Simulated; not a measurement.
# Bands of AlClO along high-symmetry lines

A single layer of AlClO with a rectangular cell, 2.1 Å from its lowest to its highest nuclei; a = 3.164 Å and b = 3.559 Å in the plane. The plot shows bands taken from a PBE calculation by the program (a plane-wave cutoff of 420 eV and 8 × 8 × 1 k-points). Dots are the computed points. Zero is the top of the valence band.

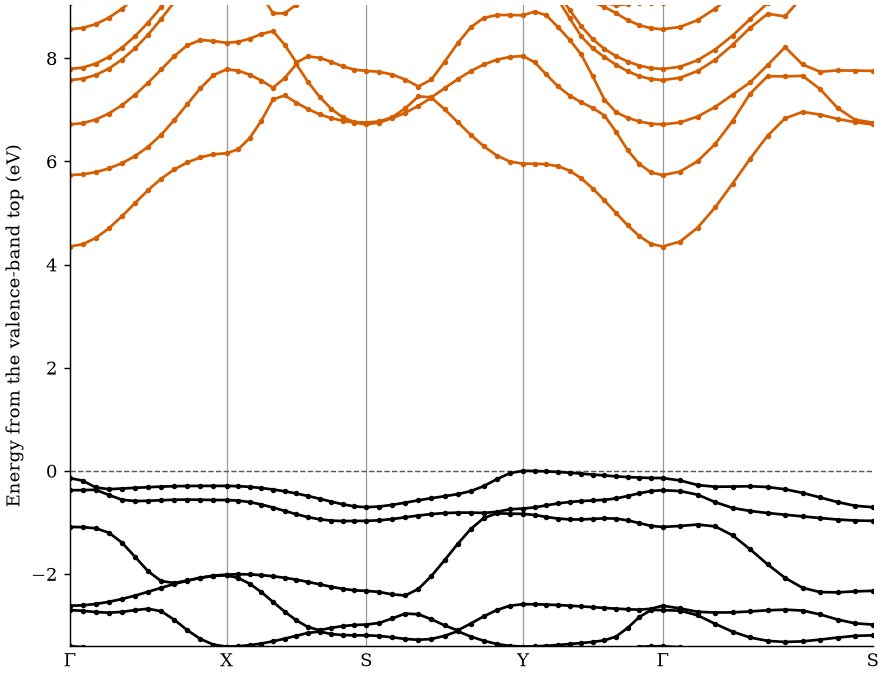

Along this path the valence-band top lies at Y and the conduction-band bottom at Γ. The gap between them is 4.35 eV and indirect; the smallest vertical gap is 4.49 eV, at Γ. PBE as a rule gives too small a gap, so the measured one is probably larger.

| point | highest filled (eV) | lowest empty (eV) | difference (eV) |
| --- | --- | --- | --- |
| Γ | −0.14 | 4.35 | 4.49 |
| X | −0.29 | 6.16 | 6.45 |
| S | −0.71 | 6.72 | 7.42 |
| Y | 0.00 | 5.96 | 5.96 |

Run time: 4.6 s on 4 threads of Intel Xeon 6975P-C (Granite Rapids), shared host (SCF and bands, PBE, AlClO, 3 atoms, k-mesh 8×8×1, cutoff 420 eV).
